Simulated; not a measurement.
# Br_C in SiC (F-43m), charge −1

Wanted: the geometry of Br_C at charge −1 in SiC (F-43m), and the states that it brings. We take a cell of 54 host atoms with 1 C taken out and 1 Br put in.

Main program and level: unnamed code; plane-wave PAW DFT, r2SCAN; relaxation and single points of a defect supercell at fixed charge in a uniform background.

## 1. The structure

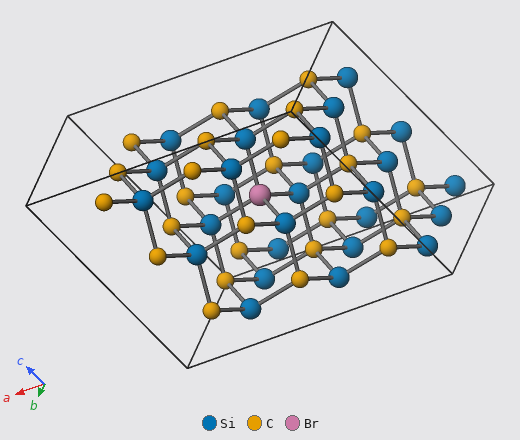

The starting structure, seen from a free direction (silicon blue, carbon orange, bromine pink).

The cell holds 54 atoms: 27 Si, 26 C and 1 Br. Its edges and angles: a = 9.242 Å, b = 9.242 Å, c = 9.242 Å, α = 60.0°, β = 60.0°, γ = 60.0°. It derives from SiC (space group F-43m). Nearest the centre at fractional (0.417, 0.417, 0.417): Br28 at 0.00 Å, Si29 at 1.89 Å, Si33 at 1.89 Å, Si45 at 1.89 Å, Si27 at 1.89 Å, C46 at 3.08 Å, C34 at 3.08 Å, C16 at 3.08 Å. The cell carries charge −1.

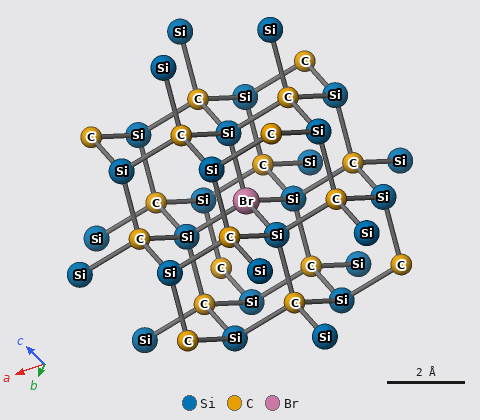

The atoms within 5 Å of the centre.

As a file:

```xyz
54
Lattice="0.0000 6.5349 6.5349 6.5349 0.0000 6.5349 6.5349 6.5349 0.0000" Properties=species:S:1:pos:R:3 pbc="T T T"
Si    0.0000    0.0000    0.0000
C     1.0891    1.0891    1.0891
Si    2.1783    2.1783    0.0000
C     3.2674    3.2674    1.0891
Si    4.3566    4.3566    0.0000
C     5.4457    5.4457    1.0891
Si    2.1783    0.0000    2.1783
C     3.2674    1.0891    3.2674
Si    4.3566    2.1783    2.1783
C     5.4457    3.2674    3.2674
Si    6.5349    4.3566    2.1783
C     7.6240    5.4457    3.2674
Si    4.3566    0.0000    4.3566
C     5.4457    1.0891    5.4457
Si    6.5349    2.1783    4.3566
C     7.6240    3.2674    5.4457
Si    8.7132    4.3566    4.3566
C     9.8023    5.4457    5.4457
Si    0.0000    2.1783    2.1783
C     1.0891    3.2674    3.2674
Si    2.1783    4.3566    2.1783
C     3.2674    5.4457    3.2674
Si    4.3566    6.5349    2.1783
C     5.4457    7.6240    3.2674
Si    2.1783    2.1783    4.3566
C     3.2674    3.2674    5.4457
Si    4.3566    4.3566    4.3566
Br    5.4457    5.4457    5.4457
Si    6.5349    6.5349    4.3566
C     7.6240    7.6240    5.4457
Si    4.3566    2.1783    6.5349
C     5.4457    3.2674    7.6240
Si    6.5349    4.3566    6.5349
C     7.6240    5.4457    7.6240
Si    8.7132    6.5349    6.5349
C     9.8023    7.6240    7.6240
Si    0.0000    4.3566    4.3566
C     1.0891    5.4457    5.4457
Si    2.1783    6.5349    4.3566
C     3.2674    7.6240    5.4457
Si    4.3566    8.7132    4.3566
C     5.4457    9.8023    5.4457
Si    2.1783    4.3566    6.5349
C     3.2674    5.4457    7.6240
Si    4.3566    6.5349    6.5349
C     5.4457    7.6240    7.6240
Si    6.5349    8.7132    6.5349
C     7.6240    9.8023    7.6240
Si    4.3566    4.3566    8.7132
C     5.4457    5.4457    9.8023
Si    6.5349    6.5349    8.7132
C     7.6240    7.6240    9.8023
Si    8.7132    8.7132    8.7132
C     9.8023    9.8023    9.8023
```

Known beforehand: the electronic dielectric constant, 7.06, and the static one, 10.43, computed on the host (DFPT, PBEsol, on the r2SCAN cell), and a cell off the functional's own equilibrium shifts the ionic part.

The cell's shortest repeat is 9.2 Å.

The total moment is held at 2 μB.

## 2. Relaxation, r2SCAN

Random displacements of about 0.05 Å break the site symmetry at the start, so that the relaxation can reach a distorted minimum if there is one. Forces are taken on a 2×2×2 shifted mesh. The cell holds 1 electron more than the neutral one, with a uniform background that keeps it neutral on the whole. The moment is locked at 2 μB to get this spin state; other moments, where tried, are runs of their own.

qm1_M2.relax/input.yaml

```yaml
crystal:
  lattice:
    - [0.0, 2.17829624, 2.17829624]
    - [2.17829624, 0.0, 2.17829624]
    - [2.17829624, 2.17829624, 0.0]
  atoms:
    - { symbol: Si, position: [0.0, 0.0, 0.0] }
    - { symbol: C, position: [0.25, 0.25, 0.25] }
  supercell: [3, 3, 3]
  defects: [{ substitution: { at: 27, symbol: Br } }]
total_charge: -1
basis:
  ecutwfc: 500
  xc_grid: 2
hamiltonian:
  xc: r2scan
  pseudopotentials: { kind: paw, paw: { folder: soft_1 } }
kpoints:
  mp_grid: { grid: [2, 2, 2], shift: [0.5, 0.5, 0.5] }
magnetization:
  spin_polarized: true
  initial_magnetization: 2
  spin_locking: { lock_magnetization: hard }
scf:
  occupations: { method: fixed }
  max_iter: 60
output:
  forces: true
  charged_corrections: { epsilon: 7.06, static_epsilon: 10.43 }
relax:
  f_tol: 0.02
  max_steps: 80
  random_displacement: { amplitude: 0.05, seed: 7296 }
checkpoint:
  write: "../qm1_M2.relax.run"
  compress: false
  write_wavefunctions: true
  write_every: 100000
```

Run with:

```
$ dft run input.yaml --threads 4 --pin off --max-ram 7536MiB --backend cpu --events-out ev --progress --plain --runs-dir out
```

Numbers of over 12 decimals in the logs are rounded to 6 here.

The log of the run:

```text
[... repeated set-up lines and file paths are left out, and long positions are rounded to six places ...]
Warning: This run holds its total moment fixed (magnetization.spin_locking.lock_magnetization: hard) and mixes its density by anderson or broyden (scf.mixing.algorithm, typed or taken by auto). [...]
Engine: dft, x86_64-unknown-linux-gnu
Pseudopotentials: kind: paw
Pseudopotential: Si, paw, valence charge 4, recommended cutoff 500 eV (meta_gga), soft_1/Si.paw
Pseudopotential: C, paw, valence charge 4, recommended cutoff 500 eV (meta_gga), soft_1/C.paw
Pseudopotential: Br, paw, valence charge 7, recommended cutoff 500 eV (meta_gga), soft_1/Br.paw
Functional definition: r2SCAN
  parameter k0 = 0.174
  parameter k1 = 0.065
  parameter a1 = 4.9479
  exchange = r2scan_x(k0 = k0, k1 = k1, a1 = a1)
  correlation = r2scan_c
Crystal: 54 atoms, lattice volume = 558.142 Å³
Basis set: ecut = 500 eV, 14163 PW (Γ), exchange–correlation on 144×144×144 points (8 copies of the dense FFT grid, shifted against one another)
Bands: 165, of which v1, the nominal top of the filled ones, is band 110 counted from 1 (109 counted from 0)
Symmetry: 1 space group operations
k-points: 4 of 8 (time reversal used)
Non-local potential: Si, projectors of the file, l = 0: 2, l = 1: 2, l = 2: 1
Non-local potential: C, projectors of the file, l = 0: 2, l = 1: 2, l = 2: 1
Non-local potential: Br, projectors of the file, l = 0: 2, l = 1: 2, l = 2: 2
PAW form: soft (Blöchl's): semilocal exchange-correlation on the pseudo side does not see the compensation charge
PAW frozen core: Si, regenerated for the run's functional (the file was generated under x = pbe(κ = 0.804, μ = 0.219515), c = pbe(β = 0.066725))
PAW frozen core: C, regenerated for the run's functional (the file was generated under x = pbe(κ = 0.804, μ = 0.219515), c = pbe(β = 0.066725))
PAW frozen core: Br, regenerated for the run's functional (the file was generated under x = pbe(κ = 0.804, μ = 0.219515), c = pbe(β = 0.066725))
PAW one-centre angular grid: Si, 302 points (default); XC on 160 Gauss nodes
PAW one-centre angular grid: C, 302 points (default); XC on 219 of its mesh's 2255 points in the sphere
PAW one-centre angular grid: Br, 302 points (default); XC on 160 Gauss nodes
Initial density: superposition of atomic densities (chi_scale 0.1, normalization cell, long waves kept (reshape's long-wave potential 0.18 eV rms))
Starting moments: Σ|m| = 2 μB on 54 of 54 sites
Initial wavefunctions: pseudopotential atomic-orbital guess
Functional: x = r2scan, c = r2scan; τ floored in thin density (d = 2e-4 eV/Å³)
SCF iter   1: F=—  HF=-26617.297813 eV  |F-HF|=—  |Δ(HF+E_count)|=         —  Δρ=7.31e-2 (↑7.11e-2 ↓7.31e-2)  dr2=1.77e2  dr2_τ=3.75e0  dr2_m=1.26e-2  M=2.000 μB ∫|m|=2.000 μB  β_m=1.20  ethr=3.10e-3  ⟨swp⟩=5.0  Hψ=4606  notcnv=0  defer=406
preconditioner: auto → Resta (q_TF=auto, 2.336 Å⁻¹)  ε∞=3.8  [insulator: Δε(μ)=0.058 eV  Ē_g=13.825 eV  n_scr=112 (ndim 8)  ℏωp=23.3 eV  f_vac=0.000  ε∞_Penn≈3.8]
spin=Collinear: Resta preconditioning applied to the charge; magnetization (m = ρ↑ − ρ↓) channel mixes plain (no charge-response kernel on spin).
SCF iter   2: F=—  HF=-26584.039622 eV  |F-HF|=—  |Δ(HF+E_count)|=    3.33e1  Δρ=4.20e-2 (↑4.17e-2 ↓4.20e-2)  dr2=5.52e1  dr2_τ=2.01e-1  dr2_m=8.76e-3  M=2.000 μB ∫|m|=2.014 μB  β_m=1.20  ethr=3.10e-3  ⟨swp⟩=4.0  Hψ=2468  notcnv=0  defer=420  κ⁻¹=1.0e0(r=1)
SCF iter   3: F=—  HF=-26573.503651 eV  |F-HF|=—  |Δ(HF+E_count)|=    1.05e1  Δρ=1.63e-2 (↑1.63e-2 ↓1.59e-2)  dr2=4.57e0  dr2_τ=2.28e-2  dr2_m=8.90e-3  M=2.000 μB ∫|m|=2.045 μB  β_m=1.20  ethr=3.10e-3  ⟨swp⟩=5.4  Hψ=2536  notcnv=0  defer=416  κ⁻¹=4.9e-2(r=2)
SCF iter   4: F=—  HF=-26573.728666 eV  |F-HF|=—  |Δ(HF+E_count)|=   2.25e-1  Δρ=1.16e-2 (↑1.16e-2 ↓1.16e-2)  dr2=2.15e0  dr2_τ=8.96e-3  dr2_m=4.03e-4  M=2.000 μB ∫|m|=2.033 μB  β_m=1.20  ethr=2.08e-3  ⟨swp⟩=2.5  Hψ=1413  notcnv=0  defer=422  κ⁻¹=5.7e-3(r=3)
SCF iter   5: F=—  HF=-26574.031861 eV  |F-HF|=—  |Δ(HF+E_count)|=   3.03e-1  Δρ=3.18e-3 (↑3.18e-3 ↓2.98e-3)  dr2=3.19e-1  dr2_τ=1.61e-3  dr2_m=4.26e-3  M=2.000 μB ∫|m|=2.038 μB  β_m=1.20  ethr=9.79e-4  ⟨swp⟩=4.4  Hψ=1490  notcnv=0  defer=423  κ⁻¹=2.4e-4(r=4)
SCF iter   6: F=—  HF=-26574.036599 eV  |F-HF|=—  |Δ(HF+E_count)|=   4.74e-3  Δρ=2.31e-3 (↑2.31e-3 ↓2.30e-3)  dr2=7.51e-2  dr2_τ=5.85e-4  dr2_m=2.44e-4  M=2.000 μB ∫|m|=2.033 μB  β_m=1.20  ethr=1.45e-4  ⟨swp⟩=4.4  Hψ=2149  notcnv=0  defer=424  κ⁻¹=2.0e-4(r=5)
SCF iter   7: F=—  HF=-26574.044141 eV  |F-HF|=—  |Δ(HF+E_count)|=   7.54e-3  Δρ=5.21e-4 (↑4.94e-4 ↓5.21e-4)  dr2=3.28e-3  dr2_τ=3.81e-5  dr2_m=9.43e-5  M=2.000 μB ∫|m|=2.030 μB  β_m=1.20  ethr=3.41e-5  ⟨swp⟩=2.9  Hψ=1840  notcnv=0  defer=424  κ⁻¹=3.3e-5(r=6)
SCF iter   8: F=—  HF=-26574.045447 eV  |F-HF|=—  |Δ(HF+E_count)|=   1.31e-3  Δρ=3.40e-4 (↑3.40e-4 ↓3.31e-4)  dr2=1.71e-3  dr2_τ=1.05e-5  dr2_m=2.01e-5  M=2.000 μB ∫|m|=2.030 μB  β_m=1.20  ethr=1.49e-6  ⟨swp⟩=2.6  Hψ=2073  notcnv=0  defer=424  κ⁻¹=5.1e-6(r=7)
SCF iter   9: F=—  HF=-26574.045864 eV  |F-HF|=—  |Δ(HF+E_count)|=   4.18e-4  Δρ=1.49e-4 (↑1.36e-4 ↓1.49e-4)  dr2=2.95e-4  dr2_τ=2.52e-6  dr2_m=4.70e-6  M=2.000 μB ∫|m|=2.031 μB  β_m=1.20  ethr=7.78e-7  ⟨swp⟩=2.4  Hψ=1825  notcnv=0  defer=424  κ⁻¹=1.2e-6(r=8)
SCF iter  10: F=—  HF=-26574.046012 eV  |F-HF|=—  |Δ(HF+E_count)|=   1.48e-4  Δρ=4.15e-5 (↑3.82e-5 ↓4.15e-5)  dr2=2.35e-5  dr2_τ=2.30e-7  dr2_m=1.42e-6  M=2.000 μB ∫|m|=2.031 μB  β_m=1.20  ethr=1.34e-7  ⟨swp⟩=2.5  Hψ=1807  notcnv=0  defer=424  κ⁻¹=4.3e-7(r=8)
SCF iter  11: F=—  HF=-26574.046027 eV  |F-HF|=—  |Δ(HF+E_count)|=   1.46e-5  Δρ=1.94e-5 (↑1.94e-5 ↓1.90e-5)  dr2=7.77e-6  dr2_τ=3.73e-8  dr2_m=1.45e-7  M=2.000 μB ∫|m|=2.030 μB  β_m=1.20  ethr=4.55e-9  ⟨swp⟩=5.2  Hψ=4421  notcnv=0  κ⁻¹=1.6e-6(r=8)
SCF iter  12: F=—  HF=-26574.046027 eV  |F-HF|=—  |Δ(HF+E_count)|=   3.09e-7  Δρ=9.04e-6 (↑8.72e-6 ↓9.04e-6)  dr2=1.61e-6  dr2_τ=1.07e-8  dr2_m=2.84e-8  M=2.000 μB ∫|m|=2.030 μB  β_m=1.20  ethr=3.53e-9  ⟨swp⟩=4.6  Hψ=3907  notcnv=0  κ⁻¹=4.3e-7(r=8)
SCF iter  13: F=-26574.046027 eV  HF=-26574.046027 eV  |F-HF|=5.26e-8  |Δ(HF+E_count)|=   4.63e-8  Δρ=4.62e-6 (↑4.37e-6 ↓4.62e-6)  dr2=3.17e-7  dr2_τ=2.17e-9  dr2_m=7.05e-9  M=2.000 μB ∫|m|=2.030 μB  ethr=7.33e-10  ⟨swp⟩=4.0  Hψ=2987  notcnv=0
SCF 1 converged in 13 iterations: F = -26574.046027 eV  dr2 = 3.17e-7
  greatest PAW one-centre occupation: 0.952 electrons in one spin orbital (limit 2), on the Br atom at site 27 (counted from 0), in its partial waves of l = 0
[...]
relax step  16: F+E_penalty+E_count = -26587.39289431 eV  Δ(F+E_penalty+E_count) = -1.410e-2 eV  max|allowed force component| = 1.140e-1 eV/Å  Δτ_max = 0.0251 Å  (10 SCF iters, accepted)
relax step  17: F+E_penalty+E_count = -26587.39367089 eV  Δ(F+E_penalty+E_count) = -7.766e-4 eV  max|allowed force component| = 9.768e-2 eV/Å  Δτ_max = 0.0286 Å  (7 SCF iters, dr2 threshold 5.72e-6 eV, accepted)
relax step  18: F+E_penalty+E_count = -26587.39575102 eV  Δ(F+E_penalty+E_count) = -2.080e-3 eV  max|allowed force component| = 1.314e-2 eV/Å  Δτ_max = 0.0133 Å  (6 SCF iters, dr2 threshold 4.20e-6 eV, accepted)
iter 1 solved again at ethr=1.28e-10 eV; its pass at ethr=3.10e-3 eV (dr2=2.83e-7 eV) is discarded
SCF iter   1: F=—  HF=-26587.395751 eV  |F-HF|=—  |Δ(HF+E_count)|=         —  Δρ=3.86e-6 (↑3.85e-6 ↓3.86e-6)  dr2=2.82e-7  dr2_τ=1.40e-9  dr2_m=9.14e-9  M=2.000 μB ∫|m|=2.154 μB  β_m=1.20  ethr=1.28e-10  ⟨swp⟩=1.0  Hψ=3104  notcnv=0  defer=422
SCF iter   2: F=—  HF=-26587.395751 eV  |F-HF|=—  |Δ(HF+E_count)|=   7.57e-8  Δρ=2.74e-6 (↑2.74e-6 ↓2.74e-6)  dr2=1.54e-7  dr2_τ=5.97e-10  dr2_m=1.09e-9  M=2.000 μB ∫|m|=2.154 μB  β_m=1.20  ethr=1.28e-10  ⟨swp⟩=2.0  Hψ=1603  notcnv=0  defer=422  κ⁻¹=1.0e0(r=1)
SCF iter   3: F=—  HF=-26587.395751 eV  |F-HF|=—  |Δ(HF+E_count)|=   4.94e-8  Δρ=1.05e-6 (↑9.77e-7 ↓1.05e-6)  dr2=2.12e-8  dr2_τ=1.32e-10  dr2_m=7.27e-10  M=2.000 μB ∫|m|=2.154 μB  β_m=1.20  ethr=4.55e-11  ⟨swp⟩=5.0  Hψ=3787  notcnv=0  κ⁻¹=4.2e-2(r=2)
SCF iter   4: F=-26587.395751 eV  HF=-26587.395751 eV  |F-HF|=1.71e-9  |Δ(HF+E_count)|=   1.18e-8  Δρ=5.24e-7 (↑4.60e-7 ↓5.24e-7)  dr2=5.73e-9  dr2_τ=2.45e-11  dr2_m=1.81e-10  M=2.000 μB ∫|m|=2.154 μB  ethr=9.64e-12  ⟨swp⟩=3.1  Hψ=2846  notcnv=0
SCF 19 converged in 4 iterations: F = -26587.395751 eV  dr2 = 5.73e-9
relax step  19: F+E_penalty+E_count = -26587.39575110 eV  Δ(F+E_penalty+E_count) = -8.589e-8 eV  max|allowed force component| = 1.314e-2 eV/Å  Δτ_max = 0.0000 Å  (4 SCF iters, accepted)
NSCF: frozen V_eff on 4 k-points
the band table was solved once a step of the walk had ended and its energy, with any forces and stress, was formed, with the checks that follow a solve (7786 applications of the Hamiltonian). They found nothing against the state; [...]
iter 1 solved again at ethr=2.59e-12 eV; its pass at ethr=3.10e-3 eV (dr2=5.71e-9 eV) is discarded
SCF iter   1: F=—  HF=-26587.395751 eV  |F-HF|=—  |Δ(HF+E_count)|=         —  Δρ=5.25e-7 (↑4.60e-7 ↓5.25e-7)  dr2=5.71e-9  dr2_τ=2.46e-11  dr2_m=1.82e-10  M=2.000 μB ∫|m|=2.154 μB  β_m=1.20  ethr=2.59e-12  ⟨swp⟩=2.1  Hψ=4551  notcnv=0
SCF iter   2: F=-26587.395751 eV  HF=-26587.395751 eV  |F-HF|=1.14e-9  |Δ(HF+E_count)|=   1.71e-9  Δρ=3.70e-7 (↑3.38e-7 ↓3.70e-7)  dr2=3.23e-9  dr2_τ=1.03e-11  dr2_m=1.99e-11  M=2.000 μB ∫|m|=2.154 μB  ethr=2.59e-12  ⟨swp⟩=3.0  Hψ=2248  notcnv=0
SCF 20 converged in 2 iterations: F = -26587.395751 eV  dr2 = 3.23e-9
NSCF: frozen V_eff on 4 k-points
the band table was solved once a step of the walk had ended and its energy, with any forces and stress, was formed, with the checks that follow a solve (4930 applications of the Hamiltonian). They found nothing against the state; [...]
SCF converged after 2 iterations
Stability not checked: this state was not tested for a lower state beside it, because the mixer in use, unlike msr1, does not test its closes by its own steps (another_mixer; see scf.mixing.algorithm and scf.lower_state_search)
Magnetization: 2.0000 μB (111.0000 up, 109.0000 down)
Absolute magnetization: 2.1570 μB (∫|ρ↑−ρ↓|, with the PAW one-centre terms)
Spin contamination: 0.0619 ħ² per cell (⟨S²⟩ above its minimum at these occupations)
Per-site moments (μB) at R_I (Å): [(0.00257179, 0.768445), (0.017283, 0.768445), (0.00964385, 0.772293), [... 51 left out ...]
Free energy (F): -26587.395751 eV
Harris-Foulkes:  -26587.395751 eV  (|F-HF|=1.14e-9)
Internal energy: -26587.395751 eV  (E = F + TS)
E sigma→0 (E₀):  -26587.395751 eV
Fermi energy:    12.093322 (↑ 12.106424, ↓ 11.696560) eV
--- Per-component energies (eV) ---
  E_band       = 746.382014
  E_kinetic    = 3706.939632
  E_local      = -2556.421544  (includes V_loc(G=0)·N_el)
  E_nonlocal   = 1225.164353
  E_hartree    = 869.510953
  E_xc         = -2897.787119
  E_vxc        = -3268.228987  (∫ρ·V_xc dr)
  E_paw        = -18975.341172  (= ΣΔE_a)
  E_vpaw       = -252.495261  (= ΣTr[D̂ρ^β])
  E_aug_tail   = 0.000387  (compensation charges beyond the density's cutoff)
  E_vtau       = 152.401433  (kinetic-family band-sum trace: ∫τ·v_τ [+ j·A + Jᵃ·Aᵃ] dr)
  E_ewald      = -7956.595232
  E_core_change = -2.866008  (= ΣΔE_core)
  E_smearing   = -0.000000  (= −TS)
  E_closure    = 0.000000  (closes the sum)
  E_deformation_potential = -18.354498  (in the stress; not in F)
  Σ components = -26587.395751   (vs F -26587.395751, Δ=0.00e0)
--- Forces (eV/Å), atoms counted from 1 ---
  atom   1  Si    -0.00136676    -0.00377809    -0.00523845
  atom   2  C      0.00050416    -0.00245564     0.00072790
  [... 9 atoms left out ...]
  atom  12  C     -0.00271385     0.00299635     0.00243701
  [... 3 atoms left out ...]
  atom  16  C     -0.00274098     0.00222520    -0.00375969
  [... 10 atoms left out ...]
  atom  27  Si    -0.00240293    -0.00365182    -0.00611493
  atom  28  Br     0.00460306    -0.00312401    -0.01311114
  atom  29  Si    -0.00058276    -0.00093996    -0.00211007
  atom  30  C      0.00275108     0.00047484    -0.00371352
  [... 2 atoms left out ...]
  atom  33  Si     0.00661999    -0.00604844     0.00277300
  atom  34  C      0.00079364     0.00240663    -0.00161286
  [... 10 atoms left out ...]
  atom  45  Si    -0.00734515     0.00335763    -0.00269542
  atom  46  C     -0.00724622     0.00494670     0.00597140
  [... 8 atoms left out ...]
  max |Σ_I F_I| component: 1.84e-3 eV/Å
--- Charged-cell corrections in eV (Makov–Payne, q = -1.000 e, ε = 10.430) ---
  F (periodic)     = -26587.395751  (uncorrected; the corrections below are reported, never added to it)
  E_corr1          = +0.242156  (monopole, q²α_M/2εL)
  F Makov-Payne    = -26587.153595  (F + E_corr1; no measured alignment; for a localised charge, not one spread in a band: unchecked)
  no potential alignment in this run, which stands beside a crystal: run the host's input off dft write-host-input, and read the two finished runs by dft place-levels (neither reads a slab, a wire or a sheet, whose cell leaves a vacuum)
--- Band table (eV; the first three rows and the last of 8) ---
  k-point 0 ↑: bands = ["-8.4101", "-6.4210", "-5.4691", "-4.9210", [... 157 left out ...] "18.5347", "18.5473", "18.5616", "18.6283"]
  k-point 1 ↑: bands = ["-8.3985", "-6.1812", "-5.7852", "-5.4000", [... 157 left out ...] "18.3002", "18.3742", "18.4438", "18.4780"]
  [... further k-points left out ...]
--- Relaxed structure (19 steps of the walk, 18 accepted, 0 SCFs on fresh bases) ---
  F+E_penalty+E_count = -26587.39575110 eV   max|allowed force component| = 1.314e-2 eV/Å
  atoms:
    - { symbol: Si, position: [0.000663, -0.000650, -0.000417] }
    - { symbol: C, position: [0.081163, 0.082517, 0.082785] }
    [... 9 atoms left out ...]
    - { symbol: C, position: [0.077556, 0.419208, 0.750244] }
    [... 3 atoms left out ...]
    - { symbol: C, position: [0.077590, 0.750047, 0.419406] }
    [... 10 atoms left out ...]
    - { symbol: Si, position: [0.309323, 0.306464, 0.306664] }
    - { symbol: Br, position: [0.411069, 0.418232, 0.418377] }
    - { symbol: Si, position: [0.309260, 0.306740, 0.743571] }
    - { symbol: C, position: [0.420532, 0.418721, 0.751038] }
    [... 2 atoms left out ...]
    - { symbol: Si, position: [0.309337, 0.743185, 0.306996] }
    - { symbol: C, position: [0.420511, 0.750856, 0.418922] }
    [... 10 atoms left out ...]
    - { symbol: Si, position: [0.714196, 0.317197, 0.317349] }
    - { symbol: C, position: [0.753721, 0.416356, 0.416583] }
    [... 8 atoms left out ...]
```

Run time: 9.8 min. Hardware: 4 threads of Intel Xeon Platinum 8375C at 2.90GHz (Ice Lake), shared host; peak memory 3.4 GiB.

(Part 1 of 2 ends here.)

[Logs are printed without paths, hosts, clocks, repeated set-up lines and the standing remarks that a program may print on its own settings, such as how far it seeks lower states.]

[Hosts, paths, dates, database ids (printed as entryN), source tags and the programs' standing remarks are cut or masked in the printed files.]

[A defect's name tells the site on which it was built; relaxed atoms can leave that site.]

[For some hosts the program warned that the k-mesh of the response run may be too coarse for force constants and the static dielectric constant; such warnings are not shown here.]
